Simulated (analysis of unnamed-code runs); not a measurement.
# Configuration coordinates: V_Rb in Rb₂PtF₆

A Rb vacancy (V_Rb) in Rb₂PtF₆ (P3̄m1), in a supercell of 54 atoms, r²SCAN. The upper curve is the defect before it captures an electron that waits at the conduction-band edge, the lower one after the capture. Points are runs on the straight line between the two relaxed structures, lines harmonic fits. The two panels have one scale, with a break between them.

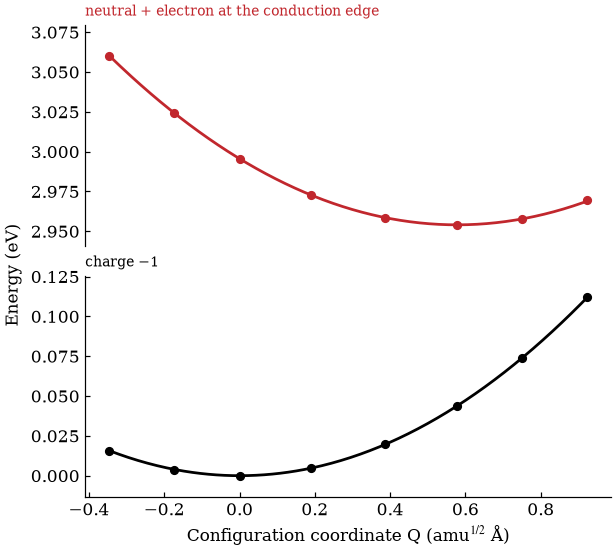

The two minima lie 0.58 amu¹ᐟ² Å apart, and the upper one is 2.95 eV higher. That 2.95 eV is the energy set free when the electron is captured. The curves stay far apart near the minima, so no thermal barrier can be read off; the rate hangs on how far the vibrational states of the two overlap. The curvatures amount to vibrations of 33 meV below and 32 meV above; with the relaxation energies of 0.04 and 0.04 eV this gives Huang–Rhys factors of 1.3 and 1.3. The host's structure is taken as given; whether Rb₂PtF₆ has it at room conditions isn't tested. One effective coordinate stands for all vibrations here.

Values given without a source come from calculations.

Wall times in the study that this comes from, which may hold more runs than are used here, all on 4 threads of Arm Neoverse N1, shared host:

| run | level | formula | atoms | charge | k-mesh | cutoff | runs | wall time |
| --- | --- | --- | --- | --- | --- | --- | --- | --- |
| relaxation of atoms | r2SCAN | Rb11Pt6F36 | 53 | -1 | 1×1×1 | 500 eV | 1 | 94 s |
| relaxation of atoms | r2SCAN, spin-polarised | Rb11Pt6F36 | 53 | 0 | 1×1×1 | 500 eV | 1 | 12 min |
| write-host-input (post-processing) | r2SCAN | Rb2PtF6 | 9 | 0 | – | – | 2 | 1.1 to 1.2 s each |
| relaxation of atoms | r2SCAN | Rb2PtF6 | 27 | 0 | 1×1×2 | 500 eV | 1 | 22 s |
| SCF, from a saved state | r2SCAN | Rb11Pt6F36 | 53 | -1 | 1×1×1 | 500 eV | 9 | 12 to 27 s each |
| SCF, from a saved state | r2SCAN, spin-polarised | Rb11Pt6F36 | 53 | 0 | 1×1×1 | 500 eV | 9 | 23 s to 2.7 min each |
| SCF and fields at the nuclei, from a saved state | r2SCAN, spin-polarised | Rb11Pt6F36 | 53 | 0 | 1×1×1 | 500 eV | 1 | 43 s |
| SCF | r2SCAN | Rb2PtF6 | 27 | 0 | 1×1×2 | 500 eV | 1 | 14 s |
| SCF and bands | r2SCAN | Rb2PtF6 | 9 | 0 | 6×6×6 | 500 eV | 1 | 40 s |
| place-levels (post-processing) | r2SCAN | Rb11Pt6F36 | 53 | 0 | – | – | 1 | 0.32 s |

Each time is that of one step. Some steps read the files of earlier runs, which need not all be listed here.
